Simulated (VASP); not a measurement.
**MnSi with PBEsol + D3(BJ) + U: from relaxation to properties**

Aim: relax MnSi with PBEsol + D3(BJ) + U, compute its properties on that cell and hold them against experiment. The steps: relaxing cell and atoms (PBEsol + D3(BJ) + U), second relaxation, single point with fields (PBEsol + D3(BJ) + U), band structure (PBEsol + D3(BJ) + U), total and projected DOS (PBEsol + D3(BJ) + U), vibrations at Γ (PBEsol + D3(BJ) + U), volume scan with PBEsol + D3(BJ) + U, fit for PBEsol + D3(BJ) + U and optical spectrum (PBEsol + D3(BJ) + U). The start is a cell from a database of measured crystal structures.

Calculated with VASP 6.6.1; PBEsol with D3(BJ), DFT+U (Mn d 5 eV), spin-polarised from a ferromagnetic start; plane waves and PAW (Mn_pv, Si).

**What experiment says.**

“Strain in epitaxial MnSi films on Si(111) in the thick film limit studied by polarization-dependent extended x-ray absorption fine structure” (2016, arxiv:1611.07736) quotes from earlier work for MnSi, B20 cubic (bulk, quoted from literature, 300 K): lattice constant a 4.556 Å [literature room-temperature value quoted as background].

For MnSi, cubic B20 (cleaved single crystal, RRR about 100, 17 K), “A Raman study of the temperature and magnetic field dependence of electronic and lattice properties in MnSi” (2014, arxiv:1401.2003) gives, by Raman scattering, 532.3 nm: Raman mode (E (lower)) 196.9 ± 0.2 cm⁻¹ [measured in the helimagnetic phase below TC]; Raman mode (E (upper)) 323.4 ± 0.2 cm⁻¹ [measured in the helimagnetic phase below TC].

For MnSi, B20 cubic (bulk, literature value), “On Curie temperature of B20-MnSi films” (2022, pmc:9525690) quotes earlier work: moment of Mn (saturation moment per Mn) 0.4 μB [Literature value used as input for phase content; rounded, temperature and field not …].

This is a report of a sequence of runs, with most program output left out.

The database entry behind the starting cell differs from later determinations by our own check (0.1 to 0.3 % short, probably kX units), so it need not match the best structure at ambient conditions.

**1. The starting structure**

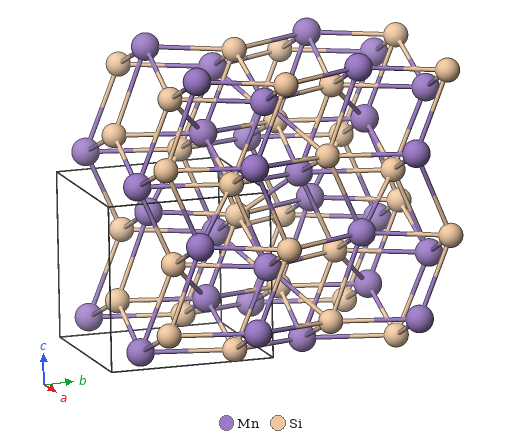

The starting structure, seen from a free direction (manganese light purple, silicon light orange). 2×2×2 cells are drawn.

**2. Relaxing cell and atoms (PBEsol + D3(BJ) + U)**

Properties are meant for the cell that this level of theory prefers, so cell and atoms are relaxed first (ISIF = 3) until forces and stress are small; EDIFFG sets the threshold. PBEsol restores the gradient expansion of exchange and is tuned for the cells of solids. A dispersion term adds the long-range attraction that semilocal functionals lack. D3 with Becke-Johnson damping keeps a finite attraction at short range. A Hubbard U penalises fractional filling of the localised shell, which semilocal functionals favour.

Contents of INCAR:

```
SYSTEM = MnSi
PREC = Accurate
ENCUT = 400
EDIFF = 1E-06
NELM = 100
ISMEAR = 0
SIGMA = 0.05
LREAL = .FALSE.
ALGO = Normal
GGA = PS
IVDW = 12
NBANDS = 56
ISPIN = 2
MAGMOM = 4 4 4 4 0 0 0 0
LDAU = .TRUE.
LDAUTYPE = 2
LDAUL = 2 -1
LDAUU = 5 0
LDAUJ = 0 0
LDAUPRINT = 1
LASPH = .TRUE.
LMAXMIX = 4
LORBIT = 11
LWAVE = .FALSE.
LCHARG = .FALSE.
KPAR = 4
IBRION = 2
NSW = 60
ISIF = 3
EDIFFG = -0.01
```

Contents of POSCAR:

```
MnSi
1.0
    4.5480000000      0.0000000000      0.0000000000
    0.0000000000      4.5480000000      0.0000000000
    0.0000000000      0.0000000000      4.5480000000
Mn Si
4 4
Direct
    0.1380000000      0.1380000000      0.1380000000
    0.3620000000      0.8620000000      0.6380000000
    0.6380000000      0.3620000000      0.8620000000
    0.8620000000      0.6380000000      0.3620000000
    0.8460000000      0.8460000000      0.8460000000
    0.6540000000      0.1540000000      0.3460000000
    0.3460000000      0.6540000000      0.1540000000
    0.1540000000      0.3460000000      0.6540000000
```

Contents of KPOINTS:

```
Automatic mesh
0
Gamma
5 5 5
0 0 0
```

Potentials, in the order of the species: Mn_pv and Si (PBE family, release 64).

The run is started by

```console
mpirun -np 4 vasp_std
```

It took 5.3 min on 4 MPI ranks of Intel Xeon Platinum 8488C (Sapphire Rapids), shared host; peak memory 0.93 GiB.

The magnetic state follows from one typed start and may not be the lowest. The k-mesh is coarse for a metal. A U on the itinerant d states of such a compound is hard to justify; it moves the bands at the Fermi level and favours large moments. The PAW data sets were made with PBE, which is usual practice but a small mismatch for other functionals. After so large a change of volume the plane waves of the start cell no longer fit, so the final stress carries a basis-set error. Dispersion corrections of this kind ignore metallic screening and tend to overbind metals. The run keeps the 12 symmetry operations of its start, so it cannot find a distortion of lower symmetry.

Relaxation path:

| step | energy less that of the first step (eV) | largest force (eV/Å) | pressure (GPa) | volume (Å³) |
| --- | --- | --- | --- | --- |
| 1 | 0.0000 | 0.7251 | 15.29 | 94.07 |
| 2 | -1.0034 | 0.2156 | 3.06 | 110.19 |
| 3 | -1.0625 | 0.1625 | 1.00 | 114.54 |
| 4 | -1.0658 | 0.0964 | -2.20 | 123.59 |
| 5 | -1.0829 | 0.1679 | 0.95 | 117.61 |
| 6 | -1.0903 | 0.1397 | -0.65 | 120.58 |
| 7 | -1.0915 | 0.1510 | -0.12 | 119.66 |
| 8 | -1.0963 | 0.0979 | 0.03 | 119.44 |
| 9 | -1.0989 | 0.0229 | 0.26 | 119.13 |
| 10 | -1.0994 | 0.0181 | -0.09 | 119.67 |
| 11 | -1.0994 | 0.0189 | -0.02 | 119.57 |
| 12 | -1.0994 | 0.0188 | -0.04 | 119.59 |
| 13 | -1.0995 | 0.0071 | -0.02 | 119.56 |

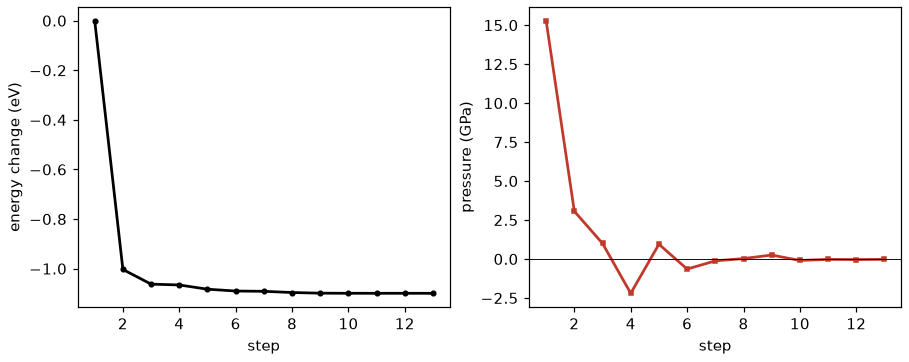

Energy and pressure along the relaxation.

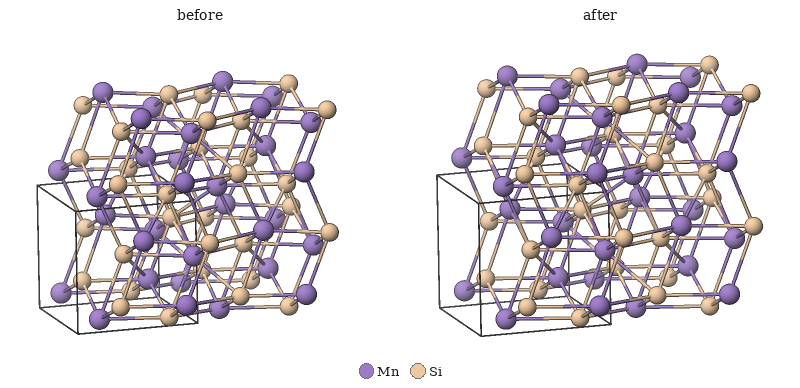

Before and after, at one scale.

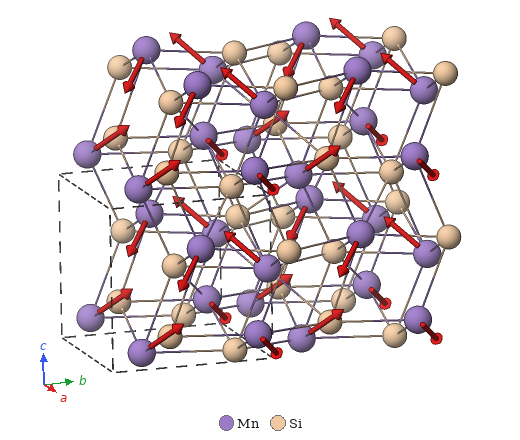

Displacements in the relaxation, exaggerated, measured against the changing cell; the longest in the cell stands for 0.08 Å. 2×2×2 cells are drawn.

| conventional cell, symmetrised | before | after | change |
| --- | --- | --- | --- |
| a (Å) | 4.548 | 4.926 | +8.3 % |
| b (Å) | 4.548 | 4.926 | +8.3 % |
| c (Å) | 4.548 | 4.926 | +8.3 % |
| volume (Å³/atom) | 11.76 | 14.95 | +27.1 % |

The atoms that moved most (Å, as changes of fractional coordinates times the final cell):

| atom | dx | dy | dz | length |
| --- | --- | --- | --- | --- |
| Mn1 | 0.046 | 0.046 | 0.046 | 0.080 |
| Mn2 | -0.046 | -0.046 | 0.046 | 0.080 |
| Mn3 | 0.046 | -0.046 | -0.046 | 0.080 |
| Mn4 | -0.046 | 0.046 | -0.046 | 0.080 |

The relaxed structure:

```
Mn Si
1.0
     4.92641    0.00000    0.00000
     0.00000    4.92641    0.00000
     0.00000    0.00000    4.92641
Mn Si
4 4
Direct
  0.14743 0.14743 0.14743
  0.35257 0.85257 0.64743
  0.64743 0.35257 0.85257
  0.85257 0.64743 0.35257
  0.84602 0.84602 0.84602
  0.65398 0.15398 0.34602
  0.34602 0.65398 0.15398
  0.15398 0.34602 0.65398
```

Numbers from this step:

```yaml
electrons: 68
bands: 56
irreducible_k_points: 11
symmetry_operations: 12
free_energy_toten: -51.5947 eV
energy_at_zero_smearing: -51.5930 eV
fermi_energy: 8.784 eV
pressure: -0.02105 GPa
moment_of_the_cell_from_the_last_line_of_the_log: 15.27 μB
metallic: yes
scf_cycles_over_all_ionic_steps: 123
```

Spin moment in the PAW sphere by atom:

| atom | spin moment in the PAW sphere (μB) |
| --- | --- |
| Mn1 | 4.06 |
| Mn2 | 4.06 |
| Mn3 | 4.06 |
| Mn4 | 4.06 |
| Si5 | -0.14 |
| Si6 | -0.14 |
| Si7 | -0.14 |
| Si8 | -0.14 |

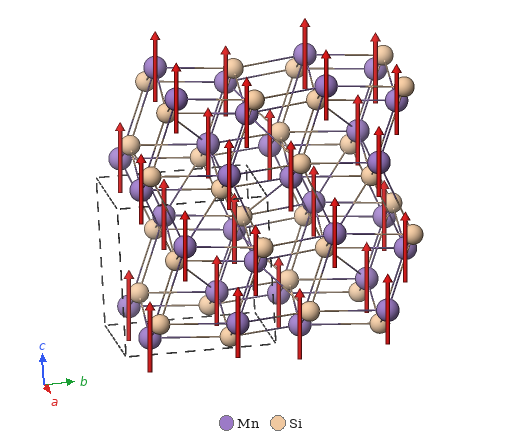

Spin moment in the PAW sphere as arrows, the longest 4.06 μB. Up and down stand for the sign. Arrows give size and sign along the axis of quantisation, drawn up and down the page. 2×2×2 cells are drawn.

It ends with a largest force of 0.007 eV/Å and a pressure of -0.02 GPa. The volume lies +27.1 % from that of the database's start. That is far more than a functional's usual error.

**3. Second relaxation**

A relaxation keeps the plane waves of the cell it began with, so it is repeated from the new cell, on a basis made for it.

INCAR is that of step 2.

Contents of POSCAR:

```
MnSi
1.0
    4.9264069004      0.0000000000      0.0000000000
    0.0000000000      4.9264069004      0.0000000000
    0.0000000000      0.0000000000      4.9264069004
Mn Si
4 4
Direct
    0.1474306203      0.1474306203      0.1474306203
    0.3525693797      0.8525693797      0.6474306203
    0.6474306203      0.3525693797      0.8525693797
    0.8525693797      0.6474306203      0.3525693797
    0.8460154756      0.8460154756      0.8460154756
    0.6539845244      0.1539845244      0.3460154756
    0.3460154756      0.6539845244      0.1539845244
    0.1539845244      0.3460154756      0.6539845244
```

KPOINTS is that of step 2.

The run is started by

```console
mpirun -np 4 vasp_std
```

Wall time 59 s (4 MPI ranks); peak memory 1 GiB.

Step by step:

| step | energy less that of the first step (eV) | largest force (eV/Å) | pressure (GPa) | volume (Å³) |
| --- | --- | --- | --- | --- |
| 1 | 0.0000 | 0.0068 | -0.35 | 119.56 |
| 2 | -0.0007 | 0.0031 | 0.00 | 118.99 |

| conventional cell, symmetrised | before | after | change |
| --- | --- | --- | --- |
| a (Å) | 4.926 | 4.919 | -0.2 % |
| b (Å) | 4.926 | 4.919 | -0.2 % |
| c (Å) | 4.926 | 4.919 | -0.2 % |
| volume (Å³/atom) | 14.95 | 14.87 | -0.5 % |

The relaxed structure:

```cif
data_structure
_symmetry_space_group_name_H-M 'P 1'
_symmetry_Int_Tables_number 1
_cell_length_a 4.9186
_cell_length_b 4.9186
_cell_length_c 4.9186
_cell_angle_alpha 90.000
_cell_angle_beta 90.000
_cell_angle_gamma 90.000
_cell_volume 118.99
loop_
_atom_site_label
_atom_site_type_symbol
_atom_site_fract_x
_atom_site_fract_y
_atom_site_fract_z
_atom_site_occupancy
Mn1 Mn 0.14743 0.14743 0.14743 1
Mn2 Mn 0.35257 0.85257 0.64743 1
Mn3 Mn 0.64743 0.35257 0.85257 1
Mn4 Mn 0.85257 0.64743 0.35257 1
Si5 Si 0.84598 0.84598 0.84598 1
Si6 Si 0.65402 0.15402 0.34598 1
Si7 Si 0.34598 0.65402 0.15402 1
Si8 Si 0.15402 0.34598 0.65402 1
```

This step gave:

| Quantity | Value |
| --- | --- |
| free energy (TOTEN) | -51.7048 eV |
| energy at zero smearing | -51.7029 eV |
| Fermi energy | 8.838 eV |
| pressure | -0.00139 GPa |
| moment of the cell, from the last line of the log | 15.24 μB |
| SCF cycles over all ionic steps | 25 |

It ends with a largest force of 0.003 eV/Å and a pressure of 0.00 GPa.

**4. Single point with fields (PBEsol + D3(BJ) + U)**

The relaxed cell gets a fresh self-consistent run, on a basis set for its own volume, to fix the density and to check the remaining stress.

Edit INCAR of step 3 so:

```diff
@@ -24,7 +24,5 @@
 LWAVE = .FALSE.
-LCHARG = .FALSE.
-KPAR = 4
-IBRION = 2
-NSW = 60
-ISIF = 3
-EDIFFG = -0.01
+LCHARG = .TRUE.
+ISIF = 2
+LELF = .TRUE.
+LVHAR = .TRUE.
```

Contents of POSCAR:

```
MnSi
1.0
    4.9185506269      0.0000000000      0.0000000000
    0.0000000000      4.9185506269      0.0000000000
    0.0000000000      0.0000000000      4.9185506269
Mn Si
4 4
Direct
    0.1474344538      0.1474344538      0.1474344538
    0.3525655462      0.8525655462      0.6474344538
    0.6474344538      0.3525655462      0.8525655462
    0.8525655462      0.6474344538      0.3525655462
    0.8459771784      0.8459771784      0.8459771784
    0.6540228216      0.1540228216      0.3459771784
    0.3459771784      0.6540228216      0.1540228216
    0.1540228216      0.3459771784      0.6540228216
```

KPOINTS is that of step 3.

The run is started by

```console
mpirun -np 4 vasp_std
```

The job ended after 40 s (4 MPI ranks; peak memory 0.62 GiB; 2.6 min of CPU time).

With spin, VASP writes an ELF for each channel.

This step gave:

```
SCF cycles              : 17
free energy (TOTEN)     : -51.7017 eV
energy at zero smearing : -51.6998 eV
pressure                : 0.02662 GPa
```

Valence electrons inside each PAW sphere by angular momentum. Sphere charges, by row:

| atom | s (e) | p (e) | d (e) | tot (e) |
| --- | --- | --- | --- | --- |
| Mn1 | 0.299 | 6.278 | 4.972 | 11.55 |
| Mn2 | 0.299 | 6.278 | 4.972 | 11.55 |
| Mn3 | 0.299 | 6.278 | 4.972 | 11.55 |
| Mn4 | 0.299 | 6.278 | 4.972 | 11.55 |
| Si5 | 0.814 | 0.805 | 0 | 1.619 |
| Si6 | 0.814 | 0.805 | 0 | 1.619 |
| Si7 | 0.814 | 0.805 | 0 | 1.619 |
| Si8 | 0.814 | 0.805 | 0 | 1.619 |

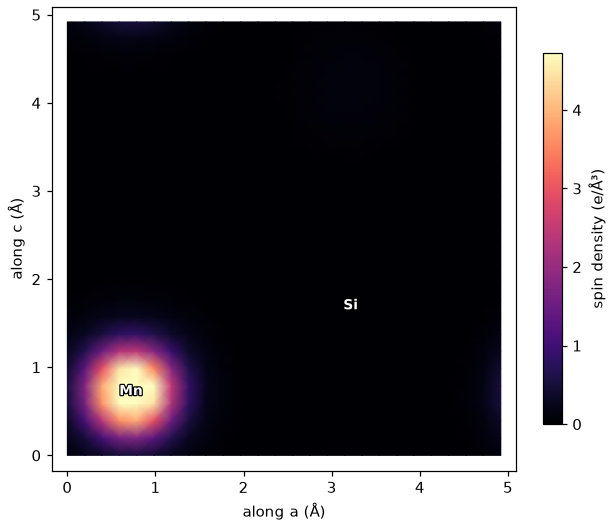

Spin density in the ac plane at fractional y = 0.147, with atoms of Mn and Si within 0.2 Å of it.

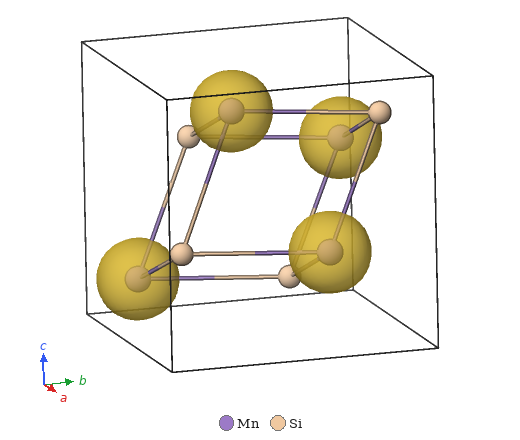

Surface of spin density = 0.58 e/Å³, which holds about 70 % of the integral of its size.

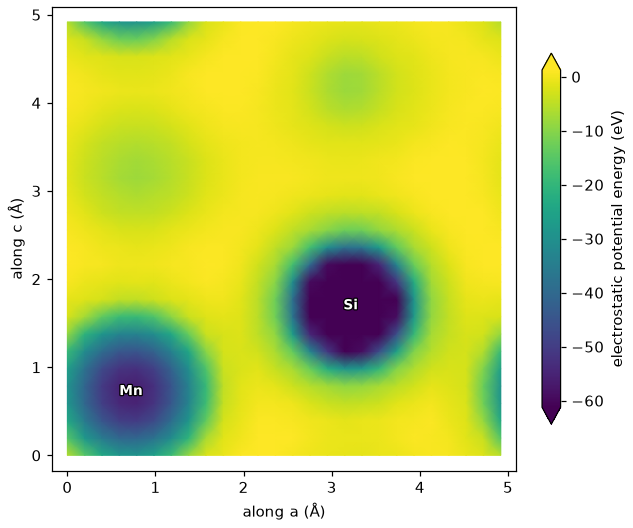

Electrostatic potential energy in the ac plane at fractional y = 0.147, with atoms of Mn and Si within 0.2 Å of it. With pseudopotentials it is smooth inside the atoms' cores, unlike the true potential.

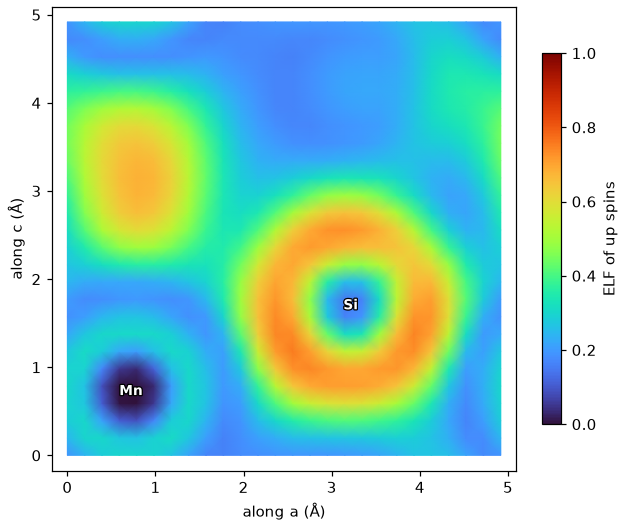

ELF of up spins in the ac plane at fractional y = 0.147, with atoms of Mn and Si within 0.2 Å of it. It is the smooth field of the valence electrons, not physical close to the nuclei.

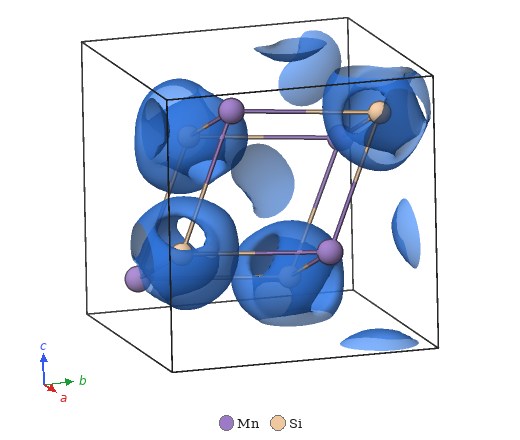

Surface of ELF of up spins = 0.68.

In this run the pressure is 0.03 GPa, small enough to go on.

**5. Band structure (PBEsol + D3(BJ) + U)**

Levels along the symmetry lines show where the bands peak and cross; KPOINTS_OPT computes them in the converged potential.

Edit INCAR of step 4 so:

```diff
@@ -11,5 +11,5 @@
 IVDW = 12
-NBANDS = 56
+NBANDS = 68
 ISPIN = 2
-MAGMOM = 4 4 4 4 0 0 0 0
+MAGMOM = 4.054 4.054 4.054 4.054 -0.135 -0.135 -0.135 -0.135
 LDAU = .TRUE.
@@ -24,5 +24,3 @@
 LWAVE = .FALSE.
-LCHARG = .TRUE.
-ISIF = 2
-LELF = .TRUE.
-LVHAR = .TRUE.
+LCHARG = .FALSE.
+KPAR = 4
```

POSCAR is that of step 4.

KPOINTS is that of step 4.

Contents of KPOINTS_OPT:

```
Line mode
12
Line-mode
Reciprocal
  0.00000000   0.00000000   0.00000000 GAMMA
  0.00000000   0.50000000   0.00000000 X

  0.00000000   0.50000000   0.00000000 X
  0.50000000   0.50000000   0.00000000 M

  0.50000000   0.50000000   0.00000000 M
  0.00000000   0.00000000   0.00000000 GAMMA

  0.00000000   0.00000000   0.00000000 GAMMA
  0.50000000   0.50000000   0.50000000 R

  0.50000000   0.50000000   0.50000000 R
  0.00000000   0.50000000   0.00000000 X

  0.50000000   0.50000000   0.00000000 M
  0.50000000   0.50000000   0.50000000 R
```

The run is started by

```console
mpirun -np 4 vasp_std
```

Wall time 2.2 min (4 MPI ranks); peak memory 1.3 GiB; 8.9 min of CPU time.

This step gave:

| Property | Result |
| --- | --- |
| bands | 68 |
| pressure | 0.02463 GPa |

Spin up. The electronic bands at the labelled points (eV, zero at the Fermi level; # counts the bands kept):

| point | #27 | #28 | #29 | #30 | #31 | #32 | #33 | #34 |
| --- | --- | --- | --- | --- | --- | --- | --- | --- |
| Γ | -3.13 | -0.06 | -0.06 | -0.06 | 0.80 | 0.80 | 1.37 | 1.37 |
| X | -1.71 | -1.71 | -1.40 | -1.40 | 1.71 | 1.71 | 2.23 | 2.23 |
| M | -2.00 | -2.00 | -0.89 | -0.89 | 0.04 | 0.04 | 3.25 | 3.25 |
| Γ | -3.13 | -0.06 | -0.06 | -0.06 | 0.80 | 0.80 | 1.37 | 1.37 |
| R | -3.60 | -3.60 | 2.87 | 2.87 | 2.87 | 2.87 | 3.62 | 3.62 |
| X | -1.71 | -1.71 | -1.40 | -1.40 | 1.71 | 1.71 | 2.23 | 2.23 |
| jump to M | -2.00 | -2.00 | -0.89 | -0.89 | 0.04 | 0.04 | 3.25 | 3.25 |
| R | -3.60 | -3.60 | 2.87 | 2.87 | 2.87 | 2.87 | 3.62 | 3.62 |

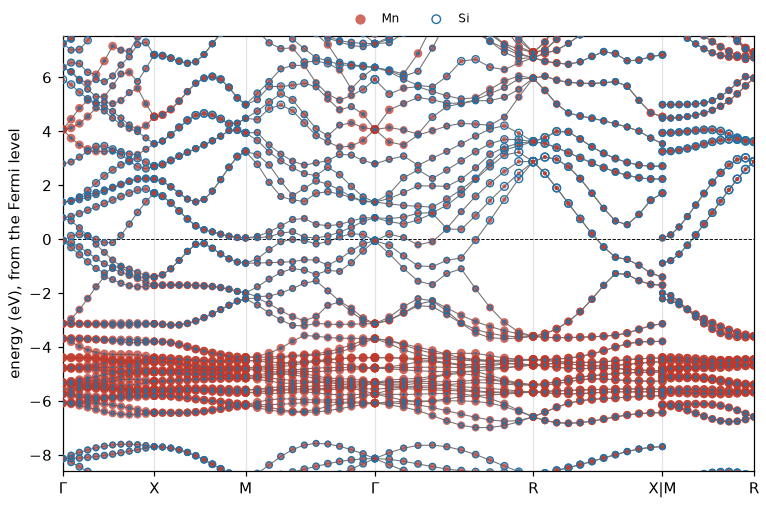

Electronic bands along the path; dots are coloured as in the legend, and their area grows with the weight.

Spin down. Electronic bands along the path, in eV, zero at the Fermi level; # counts the bands kept:

| point | #11 | #12 | #13 | #14 | #15 | #16 | #17 | #18 |
| --- | --- | --- | --- | --- | --- | --- | --- | --- |
| Γ | -1.40 | -1.40 | -0.70 | -0.70 | -0.70 | -0.61 | 0.37 | 0.37 |
| X | -1.49 | -1.49 | -0.29 | -0.29 | -0.04 | -0.04 | 0.45 | 0.45 |
| M | -2.34 | -2.34 | -0.30 | -0.30 | 0.61 | 0.61 | 1.49 | 1.49 |
| Γ | -1.40 | -1.40 | -0.70 | -0.70 | -0.70 | -0.61 | 0.37 | 0.37 |
| R | -0.19 | -0.19 | -0.14 | -0.14 | -0.14 | -0.14 | 2.03 | 2.03 |
| X | -1.49 | -1.49 | -0.29 | -0.29 | -0.04 | -0.04 | 0.45 | 0.45 |
| jump to M | -2.34 | -2.34 | -0.30 | -0.30 | 0.61 | 0.61 | 1.49 | 1.49 |
| R | -0.19 | -0.19 | -0.14 | -0.14 | -0.14 | -0.14 | 2.03 | 2.03 |

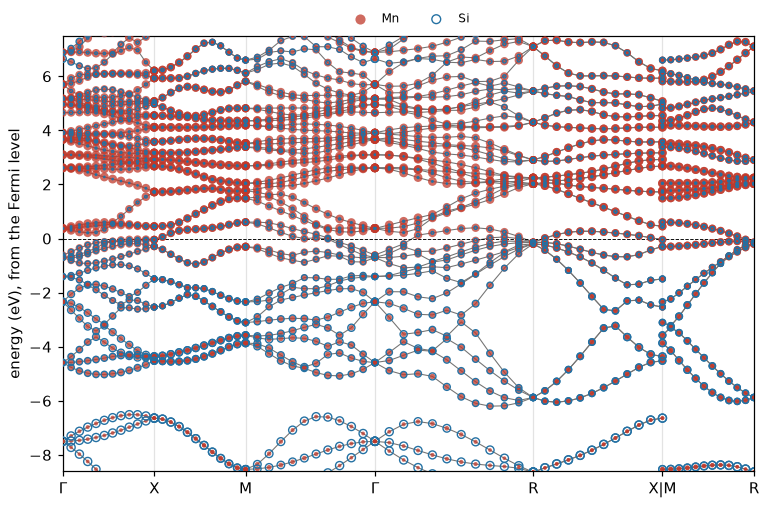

Electronic bands along the path; dots are coloured as in the legend, and their area grows with the weight.

There is no gap at this level.

Spin up: of the bands kept, 3 cross the Fermi level on this path. Spin down: of the bands kept, 2 cross the Fermi level on this path.

[end of part 1 of 3]

[Lines on the potential files, build, host, timing and source positions are cut from VASP's logs without a mark.]

[Logs are printed without paths, hosts, clocks, repeated set-up lines and the standing remarks that a program may print on its own settings, such as how far it seeks lower states.]

[Hosts, paths, dates, database ids (printed as entryN), source tags and the programs' standing remarks are cut or masked in the printed files.]

[A measured line is paired with the nearest computed mode of its activity, which favours agreement.]

[In band tables of VASP the shares of atoms and orbitals are scaled to a sum of 1 inside the atoms' spheres.]
